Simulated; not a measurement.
Geometry relaxation, with input and output: GaAs (part 1 of 3)

GaAs (slab, 14 atoms in the cell), computed with DFT PBE, scalar-relativistic, plane waves, PAW, no spin polarisation.

The structure derives from an entry of the Crystallography Open Database. Figures and captions count atoms from 1; the log counts them from 0 in places.

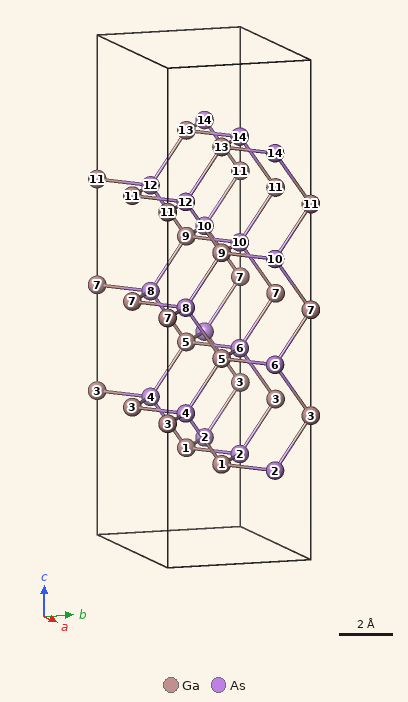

**Figure 1.** The structure as given in the input (ball-and-stick view of the 2 × 1 repeat of the cell, with the vacuum cut short, seen slightly off an axis; atoms are numbered from 1 in the order of the input). Near neighbours in the crystal (not all of them lie inside the picture): Ga has 3 As at 2.49 Å; As has 3 Ga at 2.49 Å; Ga has 4 As at 2.49 Å; As has 4 Ga at 2.49 Å.

## The input
```yaml
crystal:
  lattice:
    - [4.0626004514, 0.0, 0.0]
    - [0.0, 5.7453846568, 0.0]
    - [0.0, 0.0, 27.1878013541]
  atoms:
    - { symbol: Ga, position: [0.5, 0.5, 0.2758590113] }
    - { symbol: As, position: [0.0, 0.75, 0.2758590113] }
    - { symbol: Ga, position: [0.0, 0.0, 0.3505726742] }
    - { symbol: As, position: [0.5, 0.25, 0.3505726742] }
    - { symbol: Ga, position: [0.5, 0.5, 0.4252863371] }
    - { symbol: As, position: [0.0, 0.75, 0.4252863371] }
    - { symbol: Ga, position: [0.0, 0.0, 0.5] }
    - { symbol: As, position: [0.5, 0.25, 0.5] }
    - { symbol: Ga, position: [0.5, 0.5, 0.5747136629] }
    - { symbol: As, position: [0.0, 0.75, 0.5747136629] }
    - { symbol: Ga, position: [0.0, 0.0, 0.6494273258] }
    - { symbol: As, position: [0.5, 0.25, 0.6494273258] }
    - { symbol: Ga, position: [0.5, 0.5, 0.7241409887] }
    - { symbol: As, position: [0.0, 0.75, 0.7241409887] }
basis:
  ecutwfc: 420
kpoints:
  mp_grid: { grid: [9, 6, 1] }
hamiltonian:
  xc: pbe
scf:
  occupations: { method: gaussian, width: 0.05 }
output:
  forces: true
  eigenvalues: true
  write_density: true
  write_potential: true
  elf: true
  volumetric_format: npy
relax:
  adjacent_minimum: "off"
  f_tol: 0.02
  max_steps: 60
efield:
  axis: 3
  dipole_correction: true
```

Command:
```bash
dft run input.yaml --threads 1 --pin off --max-ram 2560MiB --backend cpu --events-out ev --progress --plain --runs-dir out
```

## What the program printed
```
Engine: dft, x86_64-unknown-linux-gnu
Pseudopotentials: kind: paw
Pseudopotential: Ga, paw, valence charge 13, recommended cutoff 420 eV (normal), Ga.paw
Pseudopotential: As, paw, valence charge 15, recommended cutoff 420 eV (normal), As.paw
Functional definition: PBE
  parameter kappa = 0.804
  parameter beta = 0.06672455060314922
  exchange = pbe_x(kappa = kappa, mu = beta*pi^2/3)
  correlation = pbe_c(beta = beta)
Crystal: 14 atoms, lattice volume = 634.596 Å³
Basis set: ecut = 420 eV, 12465 PW (Γ), exchange–correlation on 60×80×384 points (8 copies of the dense FFT grid, shifted against one another)
Bands: 118, of which v1, the nominal top of the filled ones, is band 98 counted from 1 (97 counted from 0)
Symmetry: 2 space group operations
k-points: 20 of 54 (time reversal used)
Non-local potential: Ga, projectors of the file, l = 0: 2, l = 1: 2, l = 2: 3, l = 3: 1
Non-local potential: As, projectors of the file, l = 0: 2, l = 1: 2, l = 2: 3, l = 3: 1
PAW form: soft (Blöchl's): semilocal exchange-correlation on the pseudo side does not see the compensation charge
PAW one-centre angular grid: Ga, 590 points (default); XC on 64 Gauss nodes
PAW one-centre angular grid: As, 590 points (default); XC on 64 Gauss nodes
Initial density: superposition of atomic densities (neutral atoms: chi_scale 0, normalization atom), corrected by the library's trained network
Initial wavefunctions: pseudopotential atomic-orbital guess
Functional: x = pbe(κ = 0.804, μ = 0.2195149727645171), c = pbe(β = 0.06672455060314922)
SCF iter   1: F=—  HF=-60475.990565 eV  |F-HF|=—  |Δ(HF+E_count)|=         —  Δρ=2.35e-3  dr2=9.15e-2  ethr=1.77e-3  p=0.000 e·Å  D=2.32e-13 V/Å  ΔV_dip=-0.00 eV  dr2_dipole=3.81e-9  V_vac-E_F(+/−)=4.68/4.68 eV  ⟨swp⟩=5.7  Hψ=8201  notcnv=0  defer=129
efield: sawtooth ramp at fractional position 0.9500 (placed from the atoms, in the widest stretch of the axis that holds none; the zero of the levels goes with the place), width 0.1000; the density the first Hamiltonian is built on has a dipole p = 0.000 e·Å; the dipole correction subtracts the counter field D = 2.32e-13 V/Å, which shifts the + side's vacuum level by -0.00 eV against the − side's; the planar-averaged density in the ramp window peaks in size at 8.8e-6 e/Å³
preconditioner: auto → Resta (q_TF=auto, 2.243 Å⁻¹)  ε∞=2.4  [insulator: Δε(μ)=0.200 eV  Ē_g=13.993 eV  σ=0.050 eV  W_gap=1.00  n_scr=136 (ndim 8)  ℏωp=16.5 eV  f_vac=0.458  D(μ)=0.04/eV (n_scr^D=0)  ε∞_Penn≈2.4  vacuum switching on, ρ_ref=1.4e-2 e/Å³]
SCF iter   2: F=—  HF=-60475.969116 eV  |F-HF|=—  |Δ(HF+E_count)|=   2.14e-2  Δρ=1.08e-3  dr2=2.46e-2  ethr=4.67e-5  p=0.000 e·Å  D=1.08e-5 V/Å  ΔV_dip=-0.00 eV  dr2_dipole=8.58e-8  V_vac-E_F(+/−)=4.71/4.71 eV  ⟨swp⟩=3.0  Hψ=4309  notcnv=0  defer=263
preconditioner: auto → LDOS  [insulator: Δε(μ)=0.160 eV  Ē_g=13.990 eV  σ=0.050 eV  W_gap=0.98  n_scr=136 (ndim 8)  ℏωp=16.5 eV  f_vac=0.457  D(μ)=0.19/eV (n_scr^D=2)  ε∞_Penn≈2.4  β→1.0]
SCF iter   3: F=—  HF=-60475.968542 eV  |F-HF|=—  |Δ(HF+E_count)|=   5.74e-4  Δρ=4.72e-4  dr2=4.18e-3  ethr=1.25e-5  p=0.000 e·Å  D=3.14e-6 V/Å  ΔV_dip=-0.00 eV  dr2_dipole=1.25e-8  V_vac-E_F(+/−)=4.67/4.67 eV  ⟨swp⟩=2.0  Hψ=3681  notcnv=0  defer=263
SCF iter   4: F=—  HF=-60475.968229 eV  |F-HF|=—  |Δ(HF+E_count)|=   3.13e-4  Δρ=1.76e-4  dr2=6.73e-4  ethr=2.13e-6  p=0.000 e·Å  D=4.10e-6 V/Å  ΔV_dip=-0.00 eV  dr2_dipole=1.34e-8  V_vac-E_F(+/−)=4.68/4.68 eV  ⟨swp⟩=2.0  Hψ=3697  notcnv=0  defer=263
SCF iter   5: F=—  HF=-60475.968200 eV  |F-HF|=—  |Δ(HF+E_count)|=   2.92e-5  Δρ=5.99e-5  dr2=5.16e-5  ethr=3.43e-7  p=0.000 e·Å  D=2.48e-6 V/Å  ΔV_dip=-0.00 eV  dr2_dipole=5.51e-9  V_vac-E_F(+/−)=4.68/4.68 eV  ⟨swp⟩=2.0  Hψ=3407  notcnv=0  defer=263
iter 6 did not close the SCF: its close was put off until two iterations running show no level that it waits for move by more than its bar (scf_convergence_deferred on its scf_iter line)
SCF iter   6: F=-60475.968211 eV  HF=-60475.968207 eV  |F-HF|=4.03e-6  |Δ(HF+E_count)|=   7.24e-6  Δρ=2.13e-5  dr2=3.42e-6  ethr=5.10e-9  p=0.000 e·Å  D=1.66e-6 V/Å  ΔV_dip=-0.00 eV  dr2_dipole=2.46e-9  V_vac-E_F(+/−)=4.68/4.68 eV  ⟨swp⟩=20.2  Hψ=24911  notcnv=0
SCF iter   7: F=-60475.968212 eV  HF=-60475.968211 eV  |F-HF|=3.79e-7  |Δ(HF+E_count)|=   4.67e-6  Δρ=8.16e-6  dr2=5.57e-7  ethr=1.74e-9  p=0.000 e·Å  D=9.81e-7 V/Å  ΔV_dip=-0.00 eV  dr2_dipole=8.52e-10  V_vac-E_F(+/−)=4.68/4.68 eV  ⟨swp⟩=11.8  Hψ=17990  notcnv=0
SCF 1 converged in 7 iterations: F = -60475.968212 eV  dr2 = 5.57e-7
  greatest PAW one-centre occupation: 0.999 electrons in one spin orbital (limit 2), on the As atom at site 13 (counted from 0), in its partial waves of l = 2
relax step   1: F+E_penalty+E_count = -60475.96821188 eV  Δ(F+E_penalty+E_count) = +0.000e0 eV  max|allowed force component| = 1.313e0 eV/Å  Δτ_max = 0.0000 Å  (7 SCF iters, dr2 threshold 1.00e-5 eV, accepted)
Initial density: handed on by an earlier stage of this run
Initial wavefunctions: those handed on with the density
iter 1 solved again at ethr=4.09e-5 eV; its pass at ethr=3.10e-3 eV (dr2=8.03e-2 eV) is discarded
SCF iter   1: F=—  HF=-60476.890994 eV  |F-HF|=—  |Δ(HF+E_count)|=         —  Δρ=5.30e-3  dr2=8.00e-2  ethr=4.09e-5  p=0.000 e·Å  D=9.81e-7 V/Å  ΔV_dip=-0.00 eV  dr2_dipole=4.70e-10  V_vac-E_F(+/−)=4.57/4.57 eV  ⟨swp⟩=1.1  Hψ=7416  notcnv=0  defer=263
efield: sawtooth ramp at fractional position 0.9500 (handed on by an earlier solve), width 0.1000; the density the first Hamiltonian is built on has a dipole p = 0.000 e·Å; the dipole correction subtracts the counter field D = 9.81e-7 V/Å, which shifts the + side's vacuum level by -0.00 eV against the − side's; the planar-averaged density in the ramp window peaks in size at 2.3e-6 e/Å³
preconditioner: auto → Resta (q_TF=auto, 2.243 Å⁻¹)  ε∞=2.4  [insulator: Δε(μ)=0.523 eV  Ē_g=14.036 eV  σ=0.050 eV  W_gap=1.00  n_scr=136 (ndim 8)  ℏωp=16.5 eV  f_vac=0.459  D(μ)=0.00/eV (n_scr^D=0)  ε∞_Penn≈2.4  vacuum switching on, ρ_ref=1.4e-2 e/Å³]
SCF iter   2: F=—  HF=-60476.882087 eV  |F-HF|=—  |Δ(HF+E_count)|=   8.91e-3  Δρ=2.62e-3  dr2=2.45e-2  ethr=4.08e-5  p=-0.000 e·Å  D=-2.73e-6 V/Å  ΔV_dip=0.00 eV  dr2_dipole=2.24e-9  V_vac-E_F(+/−)=4.58/4.58 eV  ⟨swp⟩=2.0  Hψ=2580  notcnv=0  defer=263
SCF iter   3: F=—  HF=-60476.887919 eV  |F-HF|=—  |Δ(HF+E_count)|=   5.83e-3  Δρ=7.92e-4  dr2=5.89e-2  ethr=1.25e-5  p=0.000 e·Å  D=1.39e-5 V/Å  ΔV_dip=-0.00 eV  dr2_dipole=7.34e-8  V_vac-E_F(+/−)=4.75/4.75 eV  ⟨swp⟩=2.0  Hψ=2734  notcnv=0  defer=263  recentre
SCF iter   4: F=—  HF=-60476.882041 eV  |F-HF|=—  |Δ(HF+E_count)|=   5.88e-3  Δρ=2.40e-4  dr2=8.34e-4  ethr=1.25e-5  p=-0.000 e·Å  D=-9.33e-6 V/Å  ΔV_dip=0.00 eV  dr2_dipole=3.18e-8  V_vac-E_F(+/−)=4.65/4.65 eV  ⟨swp⟩=2.0  Hψ=2644  notcnv=0  defer=265
SCF iter   5: F=—  HF=-60476.882147 eV  |F-HF|=—  |Δ(HF+E_count)|=   1.05e-4  Δρ=1.10e-4  dr2=6.76e-5  ethr=4.25e-7  p=0.000 e·Å  D=2.74e-5 V/Å  ΔV_dip=-0.00 eV  dr2_dipole=2.86e-7  V_vac-E_F(+/−)=4.66/4.66 eV  ⟨swp⟩=2.3  Hψ=3706  notcnv=0  defer=265
SCF iter   6: F=-60476.882159 eV  HF=-60476.882166 eV  |F-HF|=7.13e-6  |Δ(HF+E_count)|=   1.92e-5  Δρ=3.17e-5  dr2=9.60e-6  ethr=3.45e-8  p=-0.000 e·Å  D=-9.18e-5 V/Å  ΔV_dip=0.00 eV  dr2_dipole=3.16e-6  V_vac-E_F(+/−)=4.66/4.66 eV  ⟨swp⟩=19.2  Hψ=25653  notcnv=0
SCF 2 converged in 6 iterations: F = -60476.882159 eV  dr2 = 9.60e-6
relax step   2: F+E_penalty+E_count = -60476.88215897 eV  Δ(F+E_penalty+E_count) = -9.139e-1 eV  max|allowed force component| = 8.803e-1 eV/Å  Δτ_max = 0.1948 Å  (6 SCF iters, dr2 threshold 1.00e-4 eV, accepted)
SCF iter   1: F=—  HF=-60477.283093 eV  |F-HF|=—  |Δ(HF+E_count)|=         —  Δρ=4.91e-3  dr2=7.23e-2  ethr=3.05e-4  p=-0.000 e·Å  D=-9.18e-5 V/Å  ΔV_dip=0.00 eV  dr2_dipole=3.59e-6  V_vac-E_F(+/−)=4.56/4.55 eV  ⟨swp⟩=4.2  Hψ=5736  notcnv=0  defer=238
efield: sawtooth ramp at fractional position 0.9500 (handed on by an earlier solve), width 0.1000; the density the first Hamiltonian is built on has a dipole p = -0.000 e·Å; the dipole correction subtracts the counter field D = -9.18e-5 V/Å, which shifts the + side's vacuum level by +0.00 eV against the − side's; the planar-averaged density in the ramp window peaks in size at 2.3e-6 e/Å³
preconditioner: auto → Resta (q_TF=auto, 2.243 Å⁻¹)  ε∞=2.4  [insulator: Δε(μ)=0.689 eV  Ē_g=14.042 eV  σ=0.050 eV  W_gap=1.00  n_scr=136 (ndim 8)  ℏωp=16.5 eV  f_vac=0.462  D(μ)=0.00/eV (n_scr^D=0)  ε∞_Penn≈2.4  vacuum switching on, ρ_ref=1.4e-2 e/Å³]
SCF iter   2: F=—  HF=-60477.276731 eV  |F-HF|=—  |Δ(HF+E_count)|=   6.36e-3  Δρ=2.41e-3  dr2=2.87e-2  ethr=3.69e-5  p=0.001 e·Å  D=2.27e-4 V/Å  ΔV_dip=-0.01 eV  dr2_dipole=1.37e-5  V_vac-E_F(+/−)=4.50/4.50 eV  ⟨swp⟩=2.0  Hψ=4119  notcnv=0  defer=254
SCF iter   3: F=—  HF=-60477.278790 eV  |F-HF|=—  |Δ(HF+E_count)|=   2.06e-3  Δρ=9.96e-4  dr2=2.84e-2  ethr=1.46e-5  p=-0.002 e·Å  D=-5.40e-4 V/Å  ΔV_dip=0.01 eV  dr2_dipole=9.61e-5  V_vac-E_F(+/−)=4.65/4.64 eV  ⟨swp⟩=2.0  Hψ=2597  notcnv=0  defer=254
SCF iter   4: F=—  HF=-60477.276889 eV  |F-HF|=—  |Δ(HF+E_count)|=   1.90e-3  Δρ=2.17e-4  dr2=9.42e-4  ethr=1.45e-5  p=0.002 e·Å  D=6.60e-4 V/Å  ΔV_dip=-0.02 eV  dr2_dipole=1.28e-4  V_vac-E_F(+/−)=4.58/4.60 eV  ⟨swp⟩=2.0  Hψ=2510  notcnv=0  defer=255
SCF iter   5: F=—  HF=-60477.277001 eV  |F-HF|=—  |Δ(HF+E_count)|=   1.12e-4  Δρ=1.32e-4  dr2=6.78e-4  ethr=4.80e-7  p=-0.005 e·Å  D=-1.31e-3 V/Å  ΔV_dip=0.04 eV  dr2_dipole=5.40e-4  V_vac-E_F(+/−)=4.61/4.58 eV  ⟨swp⟩=2.0  Hψ=3390  notcnv=0  defer=255
SCF iter   6: F=—  HF=-60477.276982 eV  |F-HF|=—  |Δ(HF+E_count)|=   1.94e-5  Δρ=8.61e-5  dr2=3.32e-4  ethr=3.46e-7  p=0.003 e·Å  D=9.47e-4 V/Å  ΔV_dip=-0.03 eV  dr2_dipole=2.67e-4  V_vac-E_F(+/−)=4.59/4.61 eV  ⟨swp⟩=2.0  Hψ=2404  notcnv=0  defer=255
SCF iter   7: F=-60477.276890 eV  HF=-60477.276947 eV  |F-HF|=5.74e-5  |Δ(HF+E_count)|=   3.42e-5  Δρ=3.58e-5  dr2=3.78e-5  ethr=2.47e-8  p=0.001 e·Å  D=3.21e-4 V/Å  ΔV_dip=-0.01 eV  dr2_dipole=2.88e-5  V_vac-E_F(+/−)=4.59/4.60 eV  ⟨swp⟩=17.6  Hψ=21865  notcnv=0
SCF 3 converged in 7 iterations: F = -60477.276890 eV  dr2 = 3.78e-5
  greatest PAW one-centre occupation: 0.999 electrons in one spin orbital (limit 2), on the As atom at site 1 (counted from 0), in its partial waves of l = 2
relax step   3: F+E_penalty+E_count = -60477.27689003 eV  Δ(F+E_penalty+E_count) = -3.947e-1 eV  max|allowed force component| = 3.375e-1 eV/Å  Δτ_max = 0.1949 Å  (7 SCF iters, dr2 threshold 4.84e-5 eV, accepted)
SCF iter   1: F=—  HF=-60477.369866 eV  |F-HF|=—  |Δ(HF+E_count)|=         —  Δρ=4.39e-3  dr2=7.24e-2  ethr=2.48e-4  p=0.001 e·Å  D=3.21e-4 V/Å  ΔV_dip=-0.01 eV  dr2_dipole=3.86e-5  V_vac-E_F(+/−)=4.52/4.53 eV  ⟨swp⟩=4.0  Hψ=5200  notcnv=0  defer=245
efield: sawtooth ramp at fractional position 0.9500 (handed on by an earlier solve), width 0.1000; the density the first Hamiltonian is built on has a dipole p = 0.001 e·Å; the dipole correction subtracts the counter field D = 3.21e-4 V/Å, which shifts the + side's vacuum level by -0.01 eV against the − side's; the planar-averaged density in the ramp window peaks in size at 8.1e-6 e/Å³
preconditioner: auto → Resta (q_TF=auto, 2.243 Å⁻¹)  ε∞=2.4  [insulator: Δε(μ)=0.774 eV  Ē_g=14.054 eV  σ=0.050 eV  W_gap=1.00  n_scr=136 (ndim 8)  ℏωp=16.5 eV  f_vac=0.466  D(μ)=0.00/eV (n_scr^D=0)  ε∞_Penn≈2.4  vacuum switching on, ρ_ref=1.4e-2 e/Å³]
SCF iter   2: F=—  HF=-60477.365090 eV  |F-HF|=—  |Δ(HF+E_count)|=   4.78e-3  Δρ=2.20e-3  dr2=3.75e-2  ethr=3.69e-5  p=-0.003 e·Å  D=-7.27e-4 V/Å  ΔV_dip=0.02 eV  dr2_dipole=1.36e-4  V_vac-E_F(+/−)=4.40/4.38 eV  ⟨swp⟩=2.0  Hψ=4128  notcnv=0  defer=250
SCF iter   3: F=—  HF=-60477.366174 eV  |F-HF|=—  |Δ(HF+E_count)|=   1.08e-3  Δρ=1.15e-3  dr2=3.03e-2  ethr=1.91e-5  p=0.004 e·Å  D=1.22e-3 V/Å  ΔV_dip=-0.03 eV  dr2_dipole=4.64e-4  V_vac-E_F(+/−)=4.53/4.57 eV  ⟨swp⟩=2.0  Hψ=2567  notcnv=0  defer=250
SCF iter   4: F=—  HF=-60477.364078 eV  |F-HF|=—  |Δ(HF+E_count)|=   2.10e-3  Δρ=2.57e-4  dr2=9.16e-4  ethr=1.54e-5  p=-0.004 e·Å  D=-1.21e-3 V/Å  ΔV_dip=0.03 eV  dr2_dipole=3.97e-4  V_vac-E_F(+/−)=4.50/4.47 eV  ⟨swp⟩=2.0  Hψ=2483  notcnv=0  defer=250
SCF iter   5: F=—  HF=-60477.364495 eV  |F-HF|=—  |Δ(HF+E_count)|=   4.17e-4  Δρ=1.54e-4  dr2=1.97e-3  ethr=4.67e-7  p=0.008 e·Å  D=2.34e-3 V/Å  ΔV_dip=-0.06 eV  dr2_dipole=1.65e-3  V_vac-E_F(+/−)=4.46/4.52 eV  ⟨swp⟩=2.0  Hψ=2743  notcnv=0  defer=250
SCF iter   6: F=—  HF=-60477.364258 eV  |F-HF|=—  |Δ(HF+E_count)|=   2.36e-4  Δρ=6.84e-5  dr2=3.04e-5  ethr=4.67e-7  p=-0.001 e·Å  D=-1.90e-4 V/Å  ΔV_dip=0.01 eV  dr2_dipole=6.40e-6  V_vac-E_F(+/−)=4.50/4.49 eV  ⟨swp⟩=2.0  Hψ=2403  notcnv=0  defer=250
SCF iter   7: F=-60477.364266 eV  HF=-60477.364264 eV  |F-HF|=1.20e-6  |Δ(HF+E_count)|=   6.26e-6  Δρ=2.59e-5  dr2=2.81e-6  ethr=8.54e-9  p=-0.000 e·Å  D=-4.24e-5 V/Å  ΔV_dip=0.00 eV  dr2_dipole=5.01e-10  V_vac-E_F(+/−)=4.50/4.50 eV  ⟨swp⟩=18.4  Hψ=24831  notcnv=0
SCF 4 converged in 7 iterations: F = -60477.364266 eV  dr2 = 2.81e-6
relax step   4: F+E_penalty+E_count = -60477.36426568 eV  Δ(F+E_penalty+E_count) = -8.738e-2 eV  max|allowed force component| = 9.967e-2 eV/Å  Δτ_max = 0.1501 Å  (7 SCF iters, dr2 threshold 1.67e-5 eV, accepted)
```

Run time: a run of the PBE relaxation behind this (14 atoms in its input) took 26 min (wall time) on one thread of Arm Neoverse V1, with a peak memory of 1.4 GiB. The host was shared, and the program was a development build.
